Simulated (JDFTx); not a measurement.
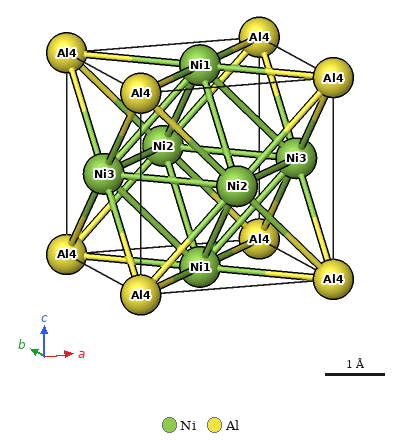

Figure 1. The starting structure (ball-and-stick view of the cell of the calculation, seen slightly off an axis; atoms are numbered from 1 in the order of the input). An atom can appear more than once, as a periodic image. Near neighbours in the periodic cell (some may lie outside the picture): Ni has 4 Al at 2.49 Å and 8 Ni at 2.49 Å; Al has 12 Ni at 2.49 Å.

AlNi$_{3}$: geometry relaxation (part 1 of 2)

System: AlNi$_{3}$ (Pm-3m, 4 atoms in the cell).
Method: Kohn-Sham DFT of a periodic cell, LDA, PseudoDojo-SR-LDA-0.4.1-standard, spin-polarised (JDFTx 1.7.0 (patched build)).

The structure derives from a Materials Project entry.

The input
```
lattice \
    6.6576085555     0.0000000000     0.0000000000 \
    0.0000000000     6.6576085555     0.0000000000 \
    0.0000000000     0.0000000000     6.6576085555
coords-type Lattice
ion Ni     0.5000000000     0.5000000000     0.0000000000 1
ion Ni     0.5000000000     0.0000000000     0.5000000000 1
ion Ni     0.0000000000     0.5000000000     0.5000000000 1
ion Al     0.0000000000     0.0000000000     0.0000000000 1

ion-species pseudo/Ni.upf
ion-species pseudo/Al.upf
elec-cutoff 49 392
elec-ex-corr lda-PW
kpoint-folding 3 3 3
elec-smearing Fermi 0.0018374661
elec-n-bands 39
spintype z-spin
initial-magnetic-moments Ni 1 1 1
elec-initial-magnetization 3 no
electronic-SCF nIterations 100 energyDiffThreshold 1e-09
electronic-minimize nIterations 30 energyDiffThreshold 1e-7
forces-output-coords Cartesian
lattice-minimize nIterations 40 energyDiffThreshold 1e-6

dump-name run.$VAR
dump End Ecomponents EigStats BandEigs Kpoints Forces Stress ElecDensity Dtot
```

Machine: 1 thread of Arm Neoverse V2, 24 GiB of memory available, shared host.

Launch command:
```bash
jdftx -c 1 -i AlNi3.in -o AlNi3.out
```

Log
```
*************** JDFTx 1.7.0 (patched build) ***************

Input parsed successfully to the following command list (including defaults):
[... the input with its defaults ...]

---------- Setting up symmetries ----------

Found 48 point-group symmetries of the bravais lattice
Found 48 space-group symmetries with basis
Applied RMS atom displacement 0 bohrs to make symmetries exact.

---------- Initializing the Grid ----------
R =
[      6.65761            0            0  ]
[            0      6.65761            0  ]
[            0            0      6.65761  ]
unit cell volume = 295.09
G =
[    0.94376          0          0  ]
[          0    0.94376          0  ]
[          0          0    0.94376  ]
Minimum fftbox size, Smin = [  60  60  60  ]
Chosen fftbox size, S = [  60  60  60  ]

---------- Initializing tighter grid for wavefunction operations ----------
R =
[      6.65761            0            0  ]
[            0      6.65761            0  ]
[            0            0      6.65761  ]
unit cell volume = 295.09
G =
[    0.94376          0          0  ]
[          0    0.94376          0  ]
[          0          0    0.94376  ]
Minimum fftbox size, Smin = [  44  44  44  ]
Chosen fftbox size, S = [  48  48  48  ]

---------- Exchange Correlation functional ----------
Initalized Slater LDA exchange.
Initalized Perdew-Wang LDA correlation.

---------- Setting up pseudopotentials ----------
Width of ionic core gaussian charges (only for fluid interactions / plotting) set to 0

Reading pseudopotential file 'pseudo/Ni.upf':
  'Ni' pseudopotential, 'SLA  PW   NOGX NOGC' functional
  Generated using ONCVPSP code by D. R. Hamann
  18 valence electrons, 4 orbitals, 6 projectors, 1001 radial grid points, with lMax = 2
    3S    l: 0   occupation:  2.0   eigenvalue: -4.060835
    3P    l: 1   occupation:  6.0   eigenvalue: -2.618750
    3D    l: 2   occupation:  8.0   eigenvalue: -0.335900
    4S    l: 0   occupation:  2.0   eigenvalue: -0.215335
  Core radius for overlap checks: 1.60 bohrs.

Reading pseudopotential file 'pseudo/Al.upf':
  'Al' pseudopotential, 'SLA  PW   NOGX NOGC' functional
  Generated using ONCVPSP code by D. R. Hamann
  3 valence electrons, 2 orbitals, 6 projectors, 1001 radial grid points, with lMax = 2
    3S    l: 0   occupation:  2.0   eigenvalue: -0.287752
    3P    l: 1   occupation:  1.0   eigenvalue: -0.102308
  Core radius for overlap checks: 1.74 bohrs.

Initialized 2 species with 4 total atoms.

Folded 1 k-points by 3x3x3 to 27 k-points.

---------- Setting up k-points, bands, fillings ----------
Reduced to 4 k-points under symmetry.
Computing the number of bands and number of electrons
Calculating initial fillings.
nElectrons:  57.000000   nBands: 39   nStates: 8

----- Setting up reduced wavefunction bases (one per k-point) -----
average nbasis = 4854.037 , ideal nbasis = 4834.403

---------- Setting up ewald sum ----------
Optimum gaussian width for ewald sums = 2.108070 bohr.
Real space sum over 1331 unit cells with max indices [  5  5  5  ]
Reciprocal space sum over 2197 terms with max indices [  6  6  6  ]

---------- Allocating electronic variables ----------
Initializing wave functions:  linear combination of atomic orbitals
Note: number of bands (39) exceeds available atomic orbitals (34)
Ni (M=1) pseudo-atom majority spin occupations:   s ( 1 0.5 )  p ( 3 )  d ( 5 )
Ni (M=1) pseudo-atom minority spin occupations:   s ( 1 0 )  p ( 3 )  d ( 4.5 )
Al pseudo-atom occupations:   s ( 2 )  p ( 1 )
	FillingsUpdate:  mu: +1.386453180  nElectrons: 57.000000  magneticMoment: [ Abs: 0.32666  Tot: +0.31848 ]
LCAOMinimize: Iter:   0  F: -490.6197663720036530  |grad|_K:  1.588e-02  alpha:  1.000e+00
	FillingsUpdate:  mu: +1.355279760  nElectrons: 57.000000  magneticMoment: [ Abs: 0.31335  Tot: +0.30913 ]
LCAOMinimize: Iter:   1  F: -491.0508577657800515  |grad|_K:  1.720e-02  alpha:  1.204e-01  linmin: -1.357e-01  cgtest:  7.926e-01
LCAOMinimize: 	Wrong curvature in test step, increasing alphaT to 3.612079e-01.
[... 25 lines of inner loops ...]
LCAOMinimize: Iter:  12  F: -494.5379147680450842  |grad|_K:  6.184e-06  alpha:  4.126e-01  linmin:  1.880e-04  cgtest:  2.249e-03
	FillingsUpdate:  mu: +0.661505038  nElectrons: 57.000000  magneticMoment: [ Abs: 0.47318  Tot: +0.22052 ]
LCAOMinimize: Iter:  13  F: -494.5379148790469230  |grad|_K:  2.840e-06  alpha:  4.773e-01  linmin:  1.330e-04  cgtest: -2.011e-03
LCAOMinimize: Converged (|Delta F|<1.000000e-06 for 2 iters).

--------- Lattice Minimization ---------

-------- Electronic minimization -----------
Will mix electronic density at each iteration.
	FillingsUpdate:  mu: +0.661505038  nElectrons: 57.000000  magneticMoment: [ Abs: 0.47318  Tot: +0.22052 ]
	FillingsUpdate:  mu: +0.652741336  nElectrons: 57.000000  magneticMoment: [ Abs: 0.47318  Tot: +0.22052 ]
SCF: Cycle:  0   F: -494.461135044209129   dF: +7.678e-02   |Residual|: 5.561e-01   |deigs|: 1.439e-01
	FillingsUpdate:  mu: +0.555104336  nElectrons: 57.000000  magneticMoment: [ Abs: 0.23144  Tot: +0.16193 ]
SCF: Cycle:  1   F: -494.430236008587769   dF: +3.090e-02   |Residual|: 5.160e-01   |deigs|: 1.062e-01
	FillingsUpdate:  mu: +0.606331642  nElectrons: 57.000000  magneticMoment: [ Abs: 0.14355  Tot: +0.11478 ]
SCF: Cycle:  2   F: -494.761957467873970   dF: -3.317e-01   |Residual|: 4.591e-02   |deigs|: 5.623e-02
	FillingsUpdate:  mu: +0.610892016  nElectrons: 57.000000  magneticMoment: [ Abs: 0.10202  Tot: +0.08687 ]
SCF: Cycle:  3   F: -494.764501047695148   dF: -2.544e-03   |Residual|: 3.159e-02   |deigs|: 4.125e-03
	FillingsUpdate:  mu: +0.609219895  nElectrons: 57.000000  magneticMoment: [ Abs: 0.11293  Tot: +0.09673 ]
SCF: Cycle:  4   F: -494.765022019721641   dF: -5.210e-04   |Residual|: 6.040e-03   |deigs|: 2.316e-03
	FillingsUpdate:  mu: +0.609154540  nElectrons: 57.000000  magneticMoment: [ Abs: 0.11988  Tot: +0.10138 ]
SCF: Cycle:  5   F: -494.765037740559080   dF: -1.572e-05   |Residual|: 3.236e-03   |deigs|: 1.785e-04
	FillingsUpdate:  mu: +0.609172183  nElectrons: 57.000000  magneticMoment: [ Abs: 0.13635  Tot: +0.11381 ]
SCF: Cycle:  6   F: -494.765041866517265   dF: -4.126e-06   |Residual|: 1.814e-03   |deigs|: 1.013e-04
	FillingsUpdate:  mu: +0.609118326  nElectrons: 57.000000  magneticMoment: [ Abs: 0.14753  Tot: +0.12301 ]
SCF: Cycle:  7   F: -494.765042487410597   dF: -6.209e-07   |Residual|: 1.895e-03   |deigs|: 7.654e-05
	FillingsUpdate:  mu: +0.609118232  nElectrons: 57.000000  magneticMoment: [ Abs: 0.14738  Tot: +0.12288 ]
SCF: Cycle:  8   F: -494.765042898190245   dF: -4.108e-07   |Residual|: 1.917e-03   |deigs|: 7.506e-06
	FillingsUpdate:  mu: +0.609230001  nElectrons: 57.000000  magneticMoment: [ Abs: 0.14468  Tot: +0.12530 ]
SCF: Cycle:  9   F: -494.765043791825292   dF: -8.936e-07   |Residual|: 2.139e-03   |deigs|: 1.108e-04
	FillingsUpdate:  mu: +0.609391828  nElectrons: 57.000000  magneticMoment: [ Abs: 0.14624  Tot: +0.13645 ]
SCF: Cycle: 10   F: -494.765038778683561   dF: +5.013e-06   |Residual|: 3.509e-03   |deigs|: 1.740e-04
	FillingsUpdate:  mu: +0.609374554  nElectrons: 57.000000  magneticMoment: [ Abs: 0.15559  Tot: +0.14674 ]
SCF: Cycle: 11   F: -494.765040002703245   dF: -1.224e-06   |Residual|: 3.497e-03   |deigs|: 5.193e-05
	FillingsUpdate:  mu: +0.609366839  nElectrons: 57.000000  magneticMoment: [ Abs: 0.16166  Tot: +0.15173 ]
SCF: Cycle: 12   F: -494.765040654379789   dF: -6.517e-07   |Residual|: 3.428e-03   |deigs|: 3.033e-05
	FillingsUpdate:  mu: +0.609357720  nElectrons: 57.000000  magneticMoment: [ Abs: 0.17882  Tot: +0.16586 ]
SCF: Cycle: 13   F: -494.765042109733997   dF: -1.455e-06   |Residual|: 3.279e-03   |deigs|: 8.224e-05
	FillingsUpdate:  mu: +0.609350176  nElectrons: 57.000000  magneticMoment: [ Abs: 0.17854  Tot: +0.16530 ]
SCF: Cycle: 14   F: -494.765042420826319   dF: -3.111e-07   |Residual|: 3.218e-03   |deigs|: 8.446e-06
	FillingsUpdate:  mu: +0.609362331  nElectrons: 57.000000  magneticMoment: [ Abs: 0.16703  Tot: +0.15637 ]
SCF: Cycle: 15   F: -494.765041231284727   dF: +1.190e-06   |Residual|: 3.500e-03   |deigs|: 5.528e-05
	FillingsUpdate:  mu: +0.609365342  nElectrons: 57.000000  magneticMoment: [ Abs: 0.16444  Tot: +0.15436 ]
SCF: Cycle: 16   F: -494.765040909424386   dF: +3.219e-07   |Residual|: 3.548e-03   |deigs|: 1.260e-05
	FillingsUpdate:  mu: +0.609345745  nElectrons: 57.000000  magneticMoment: [ Abs: 0.18521  Tot: +0.17069 ]
SCF: Cycle: 17   F: -494.765042974165681   dF: -2.065e-06   |Residual|: 3.139e-03   |deigs|: 9.959e-05
	FillingsUpdate:  mu: +0.609240259  nElectrons: 57.000000  magneticMoment: [ Abs: 0.36752  Tot: +0.31319 ]
SCF: Cycle: 18   F: -494.765043970276224   dF: -9.961e-07   |Residual|: 4.286e-03   |deigs|: 8.632e-04
	FillingsUpdate:  mu: +0.609222644  nElectrons: 57.000000  magneticMoment: [ Abs: 0.33368  Tot: +0.28409 ]
SCF: Cycle: 19   F: -494.765047400206925   dF: -3.430e-06   |Residual|: 2.315e-03   |deigs|: 1.611e-04
	FillingsUpdate:  mu: +0.609229020  nElectrons: 57.000000  magneticMoment: [ Abs: 0.34621  Tot: +0.29430 ]
SCF: Cycle: 20   F: -494.765046503590497   dF: +8.966e-07   |Residual|: 2.951e-03   |deigs|: 5.908e-05
	FillingsUpdate:  mu: +0.609230819  nElectrons: 57.000000  magneticMoment: [ Abs: 0.34891  Tot: +0.29680 ]
SCF: Cycle: 21   F: -494.765046280199726   dF: +2.234e-07   |Residual|: 3.073e-03   |deigs|: 1.309e-05
	FillingsUpdate:  mu: +0.609213475  nElectrons: 57.000000  magneticMoment: [ Abs: 0.30341  Tot: +0.25592 ]
SCF: Cycle: 22   F: -494.765048952126563   dF: -2.672e-06   |Residual|: 9.544e-04   |deigs|: 2.186e-04
	FillingsUpdate:  mu: +0.609211558  nElectrons: 57.000000  magneticMoment: [ Abs: 0.29462  Tot: +0.24765 ]
SCF: Cycle: 23   F: -494.765049205517244   dF: -2.534e-07   |Residual|: 6.311e-04   |deigs|: 4.358e-05
	FillingsUpdate:  mu: +0.609208550  nElectrons: 57.000000  magneticMoment: [ Abs: 0.28227  Tot: +0.23693 ]
SCF: Cycle: 24   F: -494.765049380622656   dF: -1.751e-07   |Residual|: 2.088e-04   |deigs|: 5.926e-05
	FillingsUpdate:  mu: +0.609207457  nElectrons: 57.000000  magneticMoment: [ Abs: 0.28216  Tot: +0.23712 ]
SCF: Cycle: 25   F: -494.765049397443363   dF: -1.682e-08   |Residual|: 2.181e-04   |deigs|: 1.386e-06
	FillingsUpdate:  mu: +0.609205120  nElectrons: 57.000000  magneticMoment: [ Abs: 0.27713  Tot: +0.23295 ]
SCF: Cycle: 26   F: -494.765049428256702   dF: -3.081e-08   |Residual|: 8.475e-05   |deigs|: 2.377e-05
	FillingsUpdate:  mu: +0.609203873  nElectrons: 57.000000  magneticMoment: [ Abs: 0.27547  Tot: +0.23207 ]
SCF: Cycle: 27   F: -494.765049435253275   dF: -6.997e-09   |Residual|: 1.849e-05   |deigs|: 7.411e-06
	FillingsUpdate:  mu: +0.609203838  nElectrons: 57.000000  magneticMoment: [ Abs: 0.27497  Tot: +0.23164 ]
SCF: Cycle: 28   F: -494.765049437797586   dF: -2.544e-09   |Residual|: 1.238e-05   |deigs|: 2.471e-06
	FillingsUpdate:  mu: +0.609203870  nElectrons: 57.000000  magneticMoment: [ Abs: 0.27535  Tot: +0.23198 ]
SCF: Cycle: 29   F: -494.765049438598794   dF: -8.012e-10   |Residual|: 2.325e-05   |deigs|: 1.899e-06
	FillingsUpdate:  mu: +0.609203473  nElectrons: 57.000000  magneticMoment: [ Abs: 0.27487  Tot: +0.23164 ]
SCF: Cycle: 30   F: -494.765049439383972   dF: -7.852e-10   |Residual|: 1.269e-05   |deigs|: 2.257e-06
SCF: Converged (|Delta E|<1.000000e-09 for 2 iters).

Setting wave functions to eigenvectors of Hamiltonian
# Lattice vectors:
R =
[      6.65761            0            0  ]
[            0      6.65761            0  ]
[            0            0      6.65761  ]
unit cell volume = 295.09

# Strain tensor in Cartesian coordinates:
[            0            0            0  ]
[            0            0            0  ]
[            0            0            0  ]

# Stress tensor in Cartesian coordinates [Eh/a0^3]:
[  0.000228007            0            0  ]
[            0  0.000228007            0  ]
[            0            0  0.000228007  ]

# Ionic positions in lattice coordinates:
ion Ni   0.500000000000000   0.500000000000000   0.000000000000000 1
ion Ni   0.500000000000000   0.000000000000000   0.500000000000000 1
ion Ni   0.000000000000000   0.500000000000000   0.500000000000000 1
ion Al   0.000000000000000   0.000000000000000   0.000000000000000 1

# Forces in Cartesian coordinates:
force Ni   0.000000000000000  -0.000000000000000  -0.000000000000000 1
force Ni   0.000000000000000  -0.000000000000000  -0.000000000000000 1
force Ni  -0.000000000000000  -0.000000000000000  -0.000000000000000 1
force Al   0.000000000000000  -0.000000000000000  -0.000000000000000 1

# Energy components:
   Eewald =     -308.2599124517672067
       EH =      167.1240778596948928
     Eloc =     -457.2771425704461308
      Enl =      -79.7953521918190916
      Exc =      -64.7425782406836703
 Exc_core =       10.6636745760280061
       KE =      237.5234414022617102
-------------------------------------
     Etot =     -494.7637916167315097
       TS =        0.0012578226524498
-------------------------------------
        F =     -494.7650494393839722

LatticeMinimize: Iter:   0  F: -494.765049439383972  |grad|_K:  1.750e-02

#--- Lowdin population analysis ---
# oxidation-state Ni +0.379 +0.379 +0.379
# magnetic-moments Ni +0.083 +0.083 +0.083
# oxidation-state Al -0.601
# magnetic-moments Al -0.012

-------- Electronic minimization -----------
Will mix electronic density at each iteration.
	FillingsUpdate:  mu: +0.609203473  nElectrons: 57.000000  magneticMoment: [ Abs: 0.27357  Tot: +0.23054 ]
	FillingsUpdate:  mu: +0.612742139  nElectrons: 57.000000  magneticMoment: [ Abs: 0.27482  Tot: +0.23159 ]
SCF: Cycle:  0   F: -494.765334833024099   dF: -7.439e-05   |Residual|: 1.056e-03   |deigs|: 1.742e-05
	FillingsUpdate:  mu: +0.612653393  nElectrons: 57.000000  magneticMoment: [ Abs: 0.27413  Tot: +0.23153 ]
SCF: Cycle:  1   F: -494.765335662970926   dF: -8.299e-07   |Residual|: 8.039e-04   |deigs|: 6.904e-05
	FillingsUpdate:  mu: +0.612724245  nElectrons: 57.000000  magneticMoment: [ Abs: 0.27362  Tot: +0.23107 ]
SCF: Cycle:  2   F: -494.765335850861447   dF: -1.879e-07   |Residual|: 3.398e-04   |deigs|: 8.245e-05
	FillingsUpdate:  mu: +0.612692388  nElectrons: 57.000000  magneticMoment: [ Abs: 0.27300  Tot: +0.23071 ]
SCF: Cycle:  3   F: -494.765336041715955   dF: -1.909e-07   |Residual|: 1.035e-04   |deigs|: 2.394e-05
	FillingsUpdate:  mu: +0.612684673  nElectrons: 57.000000  magneticMoment: [ Abs: 0.27276  Tot: +0.23045 ]
SCF: Cycle:  4   F: -494.765336048952918   dF: -7.237e-09   |Residual|: 7.200e-05   |deigs|: 1.098e-05
	FillingsUpdate:  mu: +0.612688320  nElectrons: 57.000000  magneticMoment: [ Abs: 0.27230  Tot: +0.23003 ]
SCF: Cycle:  5   F: -494.765336053649264   dF: -4.696e-09   |Residual|: 3.339e-05   |deigs|: 4.415e-06
	FillingsUpdate:  mu: +0.612690221  nElectrons: 57.000000  magneticMoment: [ Abs: 0.27208  Tot: +0.22987 ]
SCF: Cycle:  6   F: -494.765336054194904   dF: -5.456e-10   |Residual|: 2.811e-05   |deigs|: 3.096e-06
	FillingsUpdate:  mu: +0.612689506  nElectrons: 57.000000  magneticMoment: [ Abs: 0.27161  Tot: +0.22947 ]
SCF: Cycle:  7   F: -494.765336054793181   dF: -5.983e-10   |Residual|: 1.177e-05   |deigs|: 2.326e-06
SCF: Converged (|Delta E|<1.000000e-09 for 2 iters).

Setting wave functions to eigenvectors of Hamiltonian
# Lattice vectors:
R =
[       6.6475            0            0  ]
[            0       6.6475            0  ]
[            0            0       6.6475  ]
unit cell volume = 293.748

# Strain tensor in Cartesian coordinates:
[  -0.00151798            0            0  ]
[            0  -0.00151798            0  ]
[            0            0  -0.00151798  ]

# Stress tensor in Cartesian coordinates [Eh/a0^3]:
[  0.000198623            0            0  ]
[            0  0.000198623            0  ]
[            0            0  0.000198623  ]

# Ionic positions in lattice coordinates:
ion Ni   0.500000000000000   0.500000000000000   0.000000000000000 1
ion Ni   0.500000000000000   0.000000000000000   0.500000000000000 1
ion Ni   0.000000000000000   0.500000000000000   0.500000000000000 1
ion Al  -0.000000000000000   0.000000000000000  -0.000000000000000 1

# Forces in Cartesian coordinates:
force Ni  -0.000000000000000   0.000000000000000   0.000000000000000 1
force Ni   0.000000000000000   0.000000000000000   0.000000000000000 1
force Ni   0.000000000000000   0.000000000000000  -0.000000000000000 1
force Al  -0.000000000000000  -0.000000000000000  -0.000000000000000 1

# Energy components:
   Eewald =     -308.7285563396903854
       EH =      166.8313335286927952
     Eloc =     -456.5230060754701071
      Enl =      -79.7890678149061756
      Exc =      -64.7491877288556736
 Exc_core =       10.6636745638272128
       KE =      237.5307368133283887
-------------------------------------
     Etot =     -494.7640730530739575
       TS =        0.0012630017192327
-------------------------------------
        F =     -494.7653360547931811

LatticeMinimize: Iter:   1  F: -494.765336054793181  |grad|_K:  1.518e-02  alpha:  1.000e+00  linmin: -1.000e+00
```

Timing: the LDA cell relaxation behind this (4 atoms in its input) took 4.7 min of wall time on one thread of Arm Neoverse V2. The machine was shared with other jobs, which can slow a run.
